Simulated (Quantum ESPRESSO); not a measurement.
# Monolayer T-CdI2, strain +3 %: surface electronic structure, part 3 of 3

How far below the vacuum do the levels of monolayer T-CdI2, strain +3 % lie, and where along the normal do they sit? Spin–orbit coupling is left out of the bands unless a step names it.

Quantum ESPRESSO 7.5; DFT, PBEsol, plane waves, ultrasoft GBRV pseudopotentials, scalar-relativistic.

So far, gap on the k-mesh (eV): step 2 (relaxing the atoms) 2.58.

## (5) Bands by layer

The bands are solved at chosen points on the fixed potential, and their plane-wave coefficients give each state's share by layer.

bands.in reads:

```
&control
  calculation = 'bands'
  prefix = 'pes'
  outdir = './tmp'
  pseudo_dir = './pp'
  verbosity = 'high'
/
&system
  ibrav = 0
  nat = 3
  ntyp = 2
  ecutwfc = 40.0
  ecutrho = 200.0
  occupations = 'smearing'
  nbnd = 21
  smearing = 'fd'
  degauss = 0.00147
/
&electrons
  conv_thr = 1.8e-08
  mixing_beta = 0.3
  electron_maxstep = 120
  mixing_mode = 'local-TF'
  diago_full_acc = .true.
/
ATOMIC_SPECIES
I 126.9045 i_pbesol_v1.uspp.F.UPF
Cd 112.4140 cd_pbesol_v1.uspp.F.UPF
CELL_PARAMETERS angstrom
 4.371320190 0.000000000 0.000000000
 -2.185660090 3.785672570 0.000000000
 0.000000000 0.000000000 18.418527020
ATOMIC_POSITIONS crystal
I 0.333333330 0.666666670 0.588472100
Cd 0.000000000 0.000000000 0.500000000
I 0.666666670 0.333333330 0.411527900
K_POINTS crystal
48
 0.33333333 0.33333333 0.00000000 1
 0.31666667 0.31666667 0.00000000 1
 0.30000000 0.30000000 0.00000000 1
 0.28333333 0.28333333 0.00000000 1
 0.26666667 0.26666667 0.00000000 1
 0.25000000 0.25000000 0.00000000 1
 ! [... 40 more points ...]
 0.36666667 0.26666667 0.00000000 1
 0.35000000 0.30000000 0.00000000 1
```

Run with:

```console
OMP_NUM_THREADS=1 mpirun -n 4 pw.x -nk 4 -in bands.in > bands.out
```

Log:

```text
[banner, memory and clock lines left out]
Program PWSCF v.7.5 starts

          URL

     Atomic positions and unit cell read from directory:
     ./tmp/pes.save/

     Message from routine setup:
     using ibrav=0 with symmetry is DISCOURAGED, use correct ibrav instead

     G-vector sticks info

     bravais-lattice index     =            0
     lattice parameter (alat)  =       8.2606  a.u.
     unit-cell volume          =    2056.8715 (a.u.)^3
     number of atoms/cell      =            3
     number of atomic types    =            2
     number of electrons       =        26.00
     number of Kohn-Sham states=           21
     kinetic-energy cutoff     =      40.0000  Ry
     charge density cutoff     =     200.0000  Ry
     Exchange-correlation= SLA  PW   PSX  PSC
                           (   1   4  10   8   0   0   0)

     celldm(1)=   8.260598  celldm(2)=   0.000000  celldm(3)=   0.000000
     celldm(4)=   0.000000  celldm(5)=   0.000000  celldm(6)=   0.000000

     crystal axes: (cart. coord. in units of alat)
               a(1) = (   1.000000   0.000000   0.000000 )
               a(2) = (  -0.500000   0.866025   0.000000 )
               a(3) = (   0.000000   0.000000   4.213493 )

     reciprocal axes: (cart. coord. in units 2 pi/alat)
               b(1) = (  1.000000  0.577351 -0.000000 )
               b(2) = (  0.000000  1.154701  0.000000 )
               b(3) = (  0.000000 -0.000000  0.237333 )

     PseudoPot. # 1 for I  read from file:
     ./pp/i_pbesol_v1.uspp.F.UPF
     Pseudo is Ultrasoft + core correction, Zval =  7.0
     Generated by new atomic code, or converted to UPF format
     Using radial grid of  893 points,  6 beta functions with:
                l(1) =   0
                l(2) =   0
                l(3) =   1
                l(4) =   1
                l(5) =   2
                l(6) =   2
     Q(r) pseudized with  8 coefficients,  rinner =    1.500   1.500   1.500
                                                       1.500   1.500

     PseudoPot. # 2 for Cd read from file:
     ./pp/cd_pbesol_v1.uspp.F.UPF
     Pseudo is Ultrasoft + core correction, Zval = 12.0
     Generated by new atomic code, or converted to UPF format
     Using radial grid of  889 points,  6 beta functions with:
                l(1) =   0
                l(2) =   0
                l(3) =   1
                l(4) =   1
                l(5) =   2
                l(6) =   2
     Q(r) pseudized with  6 coefficients,  rinner =    1.000   1.000   1.000
                                                       1.000   1.000

     atomic species   valence    mass     pseudopotential
     I                 7.00   126.90450     I ( 1.00)
     Cd               12.00   112.41400     Cd( 1.00)

     12 Sym. Ops., with inversion, found

                                    s                        frac. trans.

      isym =  1     identity

 cryst.   s( 1) = (     1          0          0      )
                  (     0          1          0      )
                  (     0          0          1      )

 cart.    s( 1) = (  1.0000000 -0.0000000  0.0000000 )
                  (  0.0000000  1.0000000  0.0000000 )
                  (  0.0000000  0.0000000  1.0000000 )

      isym =  2     180 deg rotation - cart. axis [1,0,0]

 cryst.   s( 2) = (     1          0          0      )
                  (    -1         -1          0      )
                  (     0          0         -1      )

 cart.    s( 2) = (  1.0000000 -0.0000000  0.0000000 )
                  (  0.0000000 -1.0000000  0.0000000 )
                  (  0.0000000  0.0000000 -1.0000000 )

      isym =  3     120 deg rotation - cryst. axis [0,0,1]

 cryst.   s( 3) = (     0          1          0      )
                  (    -1         -1          0      )
                  (     0          0          1      )

 cart.    s( 3) = ( -0.5000000 -0.8660258  0.0000000 )
                  (  0.8660250 -0.5000000  0.0000000 )
                  (  0.0000000  0.0000000  1.0000000 )

      isym =  4     120 deg rotation - cryst. axis [0,0,-1]

 cryst.   s( 4) = (    -1         -1          0      )
                  (     1          0          0      )
                  (     0          0          1      )

 cart.    s( 4) = ( -0.5000000  0.8660258  0.0000000 )
                  ( -0.8660250 -0.5000000  0.0000000 )
                  (  0.0000000  0.0000000  1.0000000 )

      isym =  5     180 deg rotation - cryst. axis [0,1,0]

 cryst.   s( 5) = (    -1         -1          0      )
[...]
cart.    s( 5) = ( -0.5000000 -0.8660258  0.0000000 )
[...]
isym =  6     180 deg rotation - cryst. axis [1,1,0]

 cryst.   s( 6) = (     0          1          0      )
[...]
cart.    s( 6) = ( -0.5000000  0.8660258  0.0000000 )
[...]
isym =  7     inversion

 cryst.   s( 7) = (    -1          0          0      )
[...]
cart.    s( 7) = ( -1.0000000  0.0000000  0.0000000 )
[...]
isym =  8     inv. 180 deg rotation - cart. axis [1,0,0]

 cryst.   s( 8) = (    -1          0          0      )
[...]
cart.    s( 8) = ( -1.0000000  0.0000000  0.0000000 )
[...]
isym =  9     inv. 120 deg rotation - cryst. axis [0,0,1]

 cryst.   s( 9) = (     0         -1          0      )
[...]
cart.    s( 9) = (  0.5000000  0.8660258  0.0000000 )
[...]
isym = 10     inv. 120 deg rotation - cryst. axis [0,0,-1]

 cryst.   s(10) = (     1          1          0      )
[...]
cart.    s(10) = (  0.5000000 -0.8660258  0.0000000 )
[...]
isym = 11     inv. 180 deg rotation - cryst. axis [0,1,0]

 cryst.   s(11) = (     1          1          0      )
                  (     0         -1          0      )
                  (     0          0          1      )

 cart.    s(11) = (  0.5000000  0.8660258  0.0000000 )
                  (  0.8660250 -0.5000000  0.0000000 )
                  (  0.0000000  0.0000000  1.0000000 )

      isym = 12     inv. 180 deg rotation - cryst. axis [1,1,0]

 cryst.   s(12) = (     0         -1          0      )
                  (    -1          0          0      )
                  (     0          0          1      )

 cart.    s(12) = (  0.5000000 -0.8660258  0.0000000 )
                  ( -0.8660250 -0.5000000  0.0000000 )
                  (  0.0000000  0.0000000  1.0000000 )

   Cartesian axes

     site n.     atom                  positions (alat units)
         1        I      tau(   1) = (  -0.0000000   0.5773500   2.4795231  )
[...]
k(   11) = (   0.1666667   0.2886753   0.0000000), wk =   0.0416667
        k(   12) = (   0.1500000   0.2598077   0.0000000), wk =   0.0416667
        k(   13) = (   0.1333333   0.2309402   0.0000000), wk =   0.0416667
        k(   14) = (   0.1166667   0.2020727   0.0000000), wk =   0.0416667
        k(   15) = (   0.1000000   0.1732052   0.0000000), wk =   0.0416667
        k(   16) = (   0.0833333   0.1443376   0.0000000), wk =   0.0416667
[...]
cryst. coord.
[...]
k(   41) = (   0.4666667   0.0666667   0.0000000), wk =   0.0416667
        k(   42) = (   0.4500000   0.1000000   0.0000000), wk =   0.0416667
        k(   43) = (   0.4333333   0.1333333   0.0000000), wk =   0.0416667
        k(   44) = (   0.4166667   0.1666667   0.0000000), wk =   0.0416667
        k(   45) = (   0.4000000   0.2000000   0.0000000), wk =   0.0416667
        k(   46) = (   0.3833333   0.2333333   0.0000000), wk =   0.0416667
        k(   47) = (   0.3666667   0.2666667   0.0000000), wk =   0.0416667
        k(   48) = (   0.3500000   0.3000000   0.0000000), wk =   0.0416667

     Dense  grid:    98311 G-vectors     FFT dimensions: (  40,  40, 160)

     Smooth grid:    70329 G-vectors     FFT dimensions: (  36,  36, 144)

     Dynamical RAM for                 wfc:       2.82 MB

     Dynamical RAM for     wfc (w. buffer):       2.82 MB

     Dynamical RAM for           str. fact:       3.00 MB

     Dynamical RAM for           local pot:       0.00 MB

     Dynamical RAM for          nlocal pot:       7.24 MB

     Dynamical RAM for                qrad:       2.27 MB

     Dynamical RAM for          rho,v,vnew:      10.36 MB

     Dynamical RAM for           G-vectors:       6.16 MB

     Dynamical RAM for          h,s,v(r/c):       0.08 MB

     Dynamical RAM for          <psi|beta>:       0.02 MB

     Dynamical RAM for                 psi:       5.63 MB

     Dynamical RAM for                hpsi:       5.63 MB

     Dynamical RAM for                spsi:       5.63 MB

     Dynamical RAM for      wfcinit/wfcrot:       5.64 MB

     Dynamical RAM for           addusdens:      71.63 MB

     Check: negative core charge=   -0.000002

     The potential is recalculated from file :
     ./tmp/pes.save/charge-density

     negative rho (up, down):  2.125E-02 0.000E+00
     Starting wfcs are   17 randomized atomic wfcs +    4 random wfcs

     Band Structure Calculation
     Davidson diagonalization with overlap

     Computing kpt #:     1  of    12 on this pool

     Computing kpt #:     2  of    12 on this pool

     Computing kpt #:     3  of    12 on this pool

     Computing kpt #:     4  of    12 on this pool

     Computing kpt #:     5  of    12 on this pool

     Computing kpt #:     6  of    12 on this pool

     Computing kpt #:     7  of    12 on this pool

     Computing kpt #:     8  of    12 on this pool

     Computing kpt #:     9  of    12 on this pool

     Computing kpt #:    10  of    12 on this pool

     Computing kpt #:    11  of    12 on this pool

     Computing kpt #:    12  of    12 on this pool

     ethr =  6.92E-11,  avg # of iterations = 59.4

     End of band structure calculation

          k = 0.3333 0.5774 0.0000 (  8784 PWs)   bands (ev):

   -14.1073 -14.1073 -10.0771 -10.0771 -10.0171 -10.0010 -10.0010  -6.5318
    -5.1061  -5.1061  -4.6747  -3.2497  -3.2497   0.4149   3.5930   3.5930
     4.7077   4.8031   5.3624   5.3624   5.4085

          k = 0.3167 0.5485 0.0000 (  8776 PWs)   bands (ev):

   -14.1137 -14.1035 -10.0853 -10.0746 -10.0204 -10.0062  -9.9890  -6.5306
    -5.1233  -5.0971  -4.6412  -3.2941  -3.2054   0.4098   3.5255   3.6471
     4.6563   4.7721   5.3317   5.3566   5.4362

          k = 0.3000 0.5196 0.0000 (  8768 PWs)   bands (ev):

   -14.1254 -14.1003 -10.0987 -10.0752 -10.0269 -10.0045  -9.9769  -6.5248
    -5.1628  -5.0647  -4.5587  -3.3399  -3.1606   0.3987   3.4369   3.6995
     4.5446   4.7114   5.2407   5.2822   5.5006

          k = 0.2833 0.4907 0.0000 (  8784 PWs)   bands (ev):

   -14.1430 -14.0977 -10.1149 -10.0773 -10.0324 -10.0020  -9.9676  -6.5110
    -5.1975  -5.0138  -4.4514  -3.3839  -3.1189   0.3869   3.3423   3.7367
     4.4152   4.6473   5.0902   5.1633   5.5541

          k = 0.2667 0.4619 0.0000 (  8784 PWs)   bands (ev):

   -14.1664 -14.0959 -10.1315 -10.0797 -10.0372 -10.0005  -9.9628  -6.4866
    -5.2133  -4.9499  -4.3323  -3.4219  -3.0835   0.3780   3.2524   3.7437
     4.2864   4.5885   4.9065   5.0372   5.5373

          k = 0.2500 0.4330 0.0000 (  8790 PWs)   bands (ev):

   -14.1957 -14.0949 -10.1472 -10.0821 -10.0417 -10.0005  -9.9636  -6.4503
    -5.2035  -4.8783  -4.2077  -3.4497  -3.0567   0.3740   3.1735   3.7070
     4.1643   4.5358   4.7156   4.9241   5.4259

          k = 0.2333 0.4041 0.0000 (  8794 PWs)   bands (ev):

   -14.2304 -14.0948 -10.1614 -10.0843 -10.0462 -10.0021  -9.9700  -6.4020
    -5.1653  -4.8034  -4.0817  -3.4629  -3.0400   0.3762   3.1075   3.6216
     4.0479   4.4810   4.5386   4.8335   5.2641

          k = 0.2167 0.3753 0.0000 (  8788 PWs)   bands (ev):

   -14.2698 -14.0955 -10.1738 -10.0865 -10.0507 -10.0052  -9.9815  -6.3433
    -5.0979  -4.7282  -3.9570  -3.4583  -3.0341   0.3848   3.0525   3.4955
     3.9300   4.3955   4.3994   4.7860   5.0898

          k = 0.2000 0.3464 0.0000 (  8802 PWs)   bands (ev):

[...]
3.8041   4.2768   4.3010   4.7946   4.9205

          k = 0.1833 0.3175 0.0000 (  8788 PWs)   bands (ev):

[...]
3.6751   4.1288   4.2535   4.7662   4.8381

          k = 0.1667 0.2887 0.0000 (  8792 PWs)   bands (ev):

[...]
3.5582   3.9734   4.2307   4.6405   4.8735

          k = 0.1500 0.2598 0.0000 (  8773 PWs)   bands (ev):

[...]
3.4656   3.8206   4.1868   4.5737   4.8482

          k = 0.1333 0.2309 0.0000 (  8787 PWs)   bands (ev):

[...]
3.3990   3.6763   4.0811   4.5896   4.7624

          k = 0.1167 0.2021 0.0000 (  8823 PWs)   bands (ev):

[...]
3.3506   3.5444   3.9274   4.6506   4.6630

          k = 0.1000 0.1732 0.0000 (  8825 PWs)   bands (ev):

[...]
3.3121   3.4275   3.7546   4.5325   4.7636

          k = 0.0833 0.1443 0.0000 (  8827 PWs)   bands (ev):

[...]
3.2785   3.3278   3.5859   4.4162   4.8736

[...]
k = 0.4667 0.3464 0.0000 (  8774 PWs)   bands (ev):

[...]
3.8559   4.0080   5.3865   5.3947   5.7265

          k = 0.4500 0.3753 0.0000 (  8784 PWs)   bands (ev):

[...]
3.8816   3.8938   5.4151   5.4221   5.8323

          k = 0.4333 0.4041 0.0000 (  8774 PWs)   bands (ev):

[...]
3.8874   3.9492   5.4456   5.4498   5.9394

          k = 0.4167 0.4330 0.0000 (  8788 PWs)   bands (ev):

[...]
4.0273   4.0274   5.4576   5.4825   5.8822

          k = 0.4000 0.4619 0.0000 (  8766 PWs)   bands (ev):

   -14.1245 -14.1187 -10.1384 -10.0923 -10.0217 -10.0077  -9.9348  -6.5468
    -5.3410  -4.8637  -4.3518  -3.3203  -3.1302   0.2384   3.3039   3.5698
     4.1384   4.2008   5.4485   5.4995   5.7896

          k = 0.3833 0.4907 0.0000 (  8802 PWs)   bands (ev):

   -14.1202 -14.1122 -10.1186 -10.0844 -10.0210 -10.0111  -9.9518  -6.5385
    -5.2687  -4.9641  -4.4529  -3.3308  -3.1488   0.3235   3.4864   3.5298
     4.2936   4.3995   5.4145   5.4880   5.6622

          k = 0.3667 0.5196 0.0000 (  8782 PWs)   bands (ev):

   -14.1158 -14.1074 -10.1000 -10.0782 -10.0200 -10.0123  -9.9697  -6.5335
    -5.1956  -5.0400  -4.5565  -3.3182  -3.1754   0.3790   3.5248   3.5912
     4.4807   4.6002   5.3692   5.4516   5.5259

          k = 0.3500 0.5485 0.0000 (  8784 PWs)   bands (ev):

   -14.1114 -14.1055 -10.0854 -10.0751 -10.0184 -10.0093  -9.9870  -6.5318
    -5.1341  -5.0877  -4.6405  -3.2891  -3.2095   0.4072   3.5488   3.6212
     4.6438   4.7526   5.3462   5.4029   5.4301

     XML data file, pseudopotentials, collected wavefunctions

                                        0.00s GPU  (     781 calls)
```

It took 43 s on 4 MPI ranks of Intel Xeon at 2.70GHz, shared host; 2.9 min of CPU time.

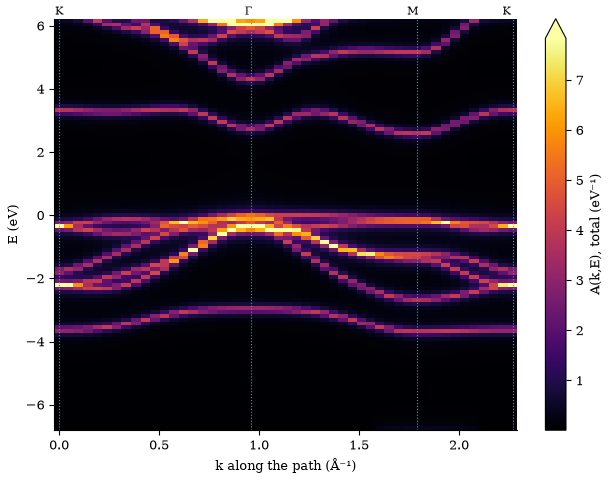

A(k,E), total over k along the path and E. Zero: valence-band maximum.

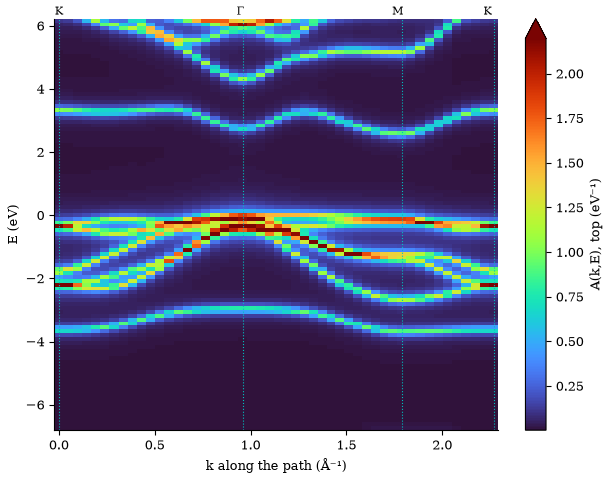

A(k,E), top over k along the path and E. Zero: valence-band maximum.

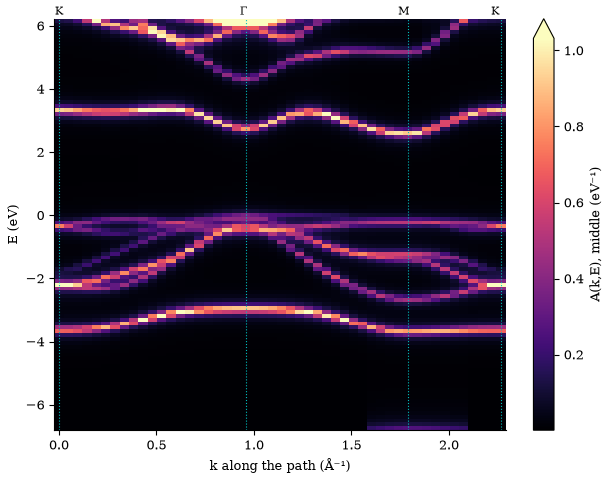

A(k,E), middle over k along the path and E. Zero: valence-band maximum.

Peaks of A(k,E) at the labelled points: for each region the eleven nearest the zero at most, each over 6 % of that point's highest, and the highest may be left out; weight and spread sum the levels within three half widths or 0.3 eV, so near peaks share levels. Peaks of the spectral function, the first 40 of 60 rows:

| point | weight on | E (eV) | A (1/eV) | weight near the peak | rms spread of levels (eV) |
| --- | --- | --- | --- | --- | --- |
| K | total | -3.63 | 4.013 | 1 | 0 |
| K | total | -2.21 | 8.105 | 2 | 0 |
| K | total | -1.77 | 4.253 | 1 | 0 |
| K | total | -0.35 | 7.99 | 2 | 0 |
| K | total | 3.31 | 3.98 | 1 | 0 |
| K | top | -3.63 | 0.872 | 0.216 | 0 |
| K | top | -2.21 | 2.32 | 0.57 | 0 |
| K | top | -1.77 | 1.53 | 0.365 | 0 |
| K | top | -0.35 | 2.607 | 0.653 | 0 |
| K | top | 3.31 | 1.056 | 0.265 | 0 |
| K | middle | -3.63 | 0.894 | 0.224 | 0 |
| K | middle | -2.21 | 1.32 | 0.33 | 0 |
| K | middle | -1.79 | 0.137 | 0.022 | 0 |
| K | middle | -0.35 | 0.756 | 0.189 | 0 |
| K | middle | 3.31 | 0.97 | 0.244 | 0 |
| Γ | total | -2.97 | 3.963 | 1 | 0 |
| Γ | total | -0.49 | 5.813 | 3 | 0.079 |
| Γ | total | -0.33 | 9.259 | 5 | 0.177 |
| Γ | total | -0.05 | 8.671 | 4 | 0.141 |
| Γ | total | 2.75 | 4.014 | 1 | 0 |
| Γ | total | 4.33 | 4.033 | 1 | 0 |
| Γ | total | 5.85 | 5.385 | 4 | 0.098 |
| Γ | total | 6.07 | 12.2 | 4 | 0.098 |
| Γ | top | -2.97 | 0.962 | 0.242 | 0 |
| Γ | top | -0.33 | 3.095 | 1.656 | 0.174 |
| Γ | top | -0.05 | 3.001 | 1.371 | 0.141 |
| Γ | top | 2.75 | 0.816 | 0.203 | 0 |
| Γ | top | 4.33 | 1.079 | 0.268 | 0 |
| Γ | top | 5.87 | 0.966 | 0.816 | 0.093 |
| Γ | top | 6.07 | 2.597 | 0.816 | 0.093 |
| Γ | middle | -2.97 | 1.116 | 0.283 | 0 |
| Γ | middle | -0.49 | 0.628 | 0.252 | 0.084 |
| Γ | middle | -0.33 | 0.618 | 0.383 | 0.188 |
| Γ | middle | -0.05 | 0.574 | 0.253 | 0.141 |
| Γ | middle | 2.75 | 0.938 | 0.235 | 0 |
| Γ | middle | 4.33 | 0.464 | 0.114 | 0 |
| Γ | middle | 6.07 | 2.908 | 0.751 | 0.034 |
| M | total | -3.69 | 3.999 | 1 | 0 |
| M | total | -2.67 | 4.042 | 1 | 0 |
| M | total | -1.39 | 4.879 | 2 | 0.079 |

States with weight above 0.08 nearest the zero at K of the zone, within the window kept, -7.0 to 6.3 eV (levels that the program groups as degenerate share a row):

| E (eV) | weight, total | weight, top | weight, middle |
| --- | --- | --- | --- |
| -3.63 | 1.00 | 0.22 | 0.22 |
| -2.20 | 2.00 | 0.57 | 0.33 |
| -1.77 | 1.00 | 0.36 | 0.02 |
| -0.35 | 2.00 | 0.65 | 0.19 |
| 3.32 | 1.00 | 0.27 | 0.24 |

States with weight above 0.08 nearest the zero at Γ of the zone, within the window kept, -7.0 to 6.3 eV (levels that the program groups as degenerate share a row):

| E (eV) | weight, total | weight, top | weight, middle |
| --- | --- | --- | --- |
| -2.97 | 1.00 | 0.24 | 0.28 |
| -0.50 | 1.00 | 0.28 | 0.13 |
| -0.33 | 2.00 | 0.68 | 0.12 |
| -0.05 | 2.00 | 0.70 | 0.13 |
| 2.75 | 1.00 | 0.20 | 0.23 |
| 4.33 | 1.00 | 0.27 | 0.11 |
| 5.85 | 1.00 | 0.17 | 0.02 |
| 6.07 | 2.00 | 0.32 | 0.70 |
| 6.09 | 1.00 | 0.33 | 0.03 |

States with weight above 0.08 nearest the zero at M of the zone, within the window kept, -7.0 to 6.3 eV (levels that the program groups as degenerate share a row):

| E (eV) | weight, total | weight, top | weight, middle |
| --- | --- | --- | --- |
| -6.98 | 1.00 | 0.06 | 0.62 |
| -3.69 | 1.00 | 0.23 | 0.21 |
| -2.67 | 1.00 | 0.31 | 0.12 |
| -1.39 | 1.00 | 0.30 | 0.11 |
| -1.24 | 1.00 | 0.31 | 0.14 |
| -0.24 | 1.00 | 0.29 | 0.12 |
| -0.10 | 1.00 | 0.39 | 0.03 |
| 2.58 | 1.00 | 0.24 | 0.25 |
| 5.17 | 1.00 | 0.29 | 0.11 |

## (6) Outcome

| Quantity | Value |
| --- | --- |
| ionisation potential | 6.52 eV |
| electron affinity (Kohn–Sham) | 3.95 eV |

What this shows: The valence top of monolayer T-CdI2, strain +3 % lies 6.52 eV below the vacuum and the lowest empty level 3.95 eV. The gap on the path is indirect, from a point between Γ and M to M. The strain counts from the parent's lattice, not from this functional's own. Spin–orbit coupling is left out, which matters for the heavy atoms here. The affinity uses the Kohn–Sham gap, which is too small, so the true affinity is lower and the true ionisation potential usually higher.

[Logs are printed without paths, hosts, clocks, repeated set-up lines and the standing remarks that a program may print on its own settings, such as how far it seeks lower states.]

[Hosts, paths, dates, database ids (printed as entryN), source tags and the programs' standing remarks are cut or masked in the printed files.]

[Maps of the electrostatic potential energy from the unnamed code leave out the sawtooth potential of an applied field or a dipole correction, so their vacuum need not be flat; work functions include it.]
